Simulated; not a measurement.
C₂H₆N (charge −1): single-point calculation

The run: single-point calculation of C₂H₆N, charge −1. Method and program: RKS PBE-D4/def2-TZVPPD.

The geometry comes from this level: PBE0-D4/def2-TZVPD.

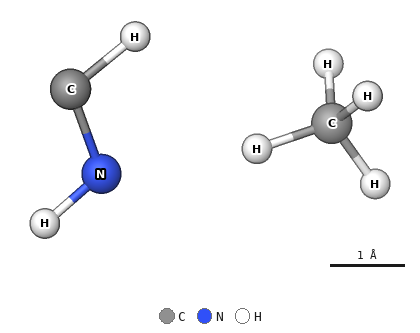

**Figure 1.** The structure (ball-and-stick view, seen at a tilt). Bond lengths as drawn: C–H 1.09 to 1.14 Å, C–N 1.30 Å and H–N 1.03 Å.

Input
```yaml
crystal:
  periodic: [false, false, false]
  atoms:
    - {symbol: C, position_ang: [-1.153550, 1.358180, -0.898248]}
    - {symbol: N, position_ang: [-1.458259, 0.135368, -0.578872]}
    - {symbol: C, position_ang: [1.290943, -0.871197, 0.968744]}
    - {symbol: H, position_ang: [-2.407576, -0.060951, -0.914242]}
    - {symbol: H, position_ang: [-0.099589, 1.534586, -0.510645]}
    - {symbol: H, position_ang: [0.331686, -0.652030, 0.477110]}
    - {symbol: H, position_ang: [1.295278, -1.898529, 1.343173]}
    - {symbol: H, position_ang: [2.109120, -0.747220, 0.255891]}
    - {symbol: H, position_ang: [1.443470, -0.185437, 1.805064]}
basis:
  gaussian: {orbitals: "def2-TZVPPD.json"}
total_charge: -1
hamiltonian: {xc: pbe, dispersion: d4}
```

Machine: 2 threads of Arm Neoverse V2, 23 GiB of memory available, shared host.

Command:
```bash
dft run in.yaml --threads 2 --pin off --events-out ev --progress --plain --max-ram 4352MiB
```

Log
```
Functional definition: PBE
  name "PBE"
  cite "Perdew, Burke & Ernzerhof, Phys. Rev. Lett. 77, 3865 (1996) doi:10.1103/PhysRevLett.77.3865"
  parent pbe
  parameter kappa = 0.804
  parameter beta = 0.06672455060314922
  exchange = pbe_x(kappa = kappa, mu = beta*pi^2/3)
  correlation = pbe_c(beta = beta)
881 factors; their error is unknown
mean field evaluation 1: about -3649.2339 eV, gradient 5.4e1 eV
mean field evaluation 2: about -3612.5877 eV, gradient 1.0e2 eV
mean field evaluation 4: about -3656.2661 eV, gradient 6.9e0 eV
mean field evaluation 8: about -3656.4430 eV, gradient 7.2e-2 eV
mean field evaluation 16: about -3656.4146 eV, gradient 6.4e-5 eV
mean field -3656.41462307 eV, -134.3707589909 hartree, gradient 6.4e-5 eV, S^2 0.000000; 1 other end points of the search recorded, 0 dependent functions left out
reference -3656.41467571 eV, -134.3707609254 hartree; 13, 13 occupied and 200, 200 virtual orbitals, 881 factors
Total energy: -3656.52134551 eV, -134.3746809684 hartree
```

Key numbers

| quantity | value |
| --- | --- |
| outcome | converged |
| total energy | −3656.5213 eV |
| mean-field energy | −3656.4147 eV |
| dispersion energy | −0.1067 eV |
| SCF solution under orbital rotations | stable |
| wall time | 2 s (CPU time 3.8 s) |
| peak memory | 0.18 GiB |
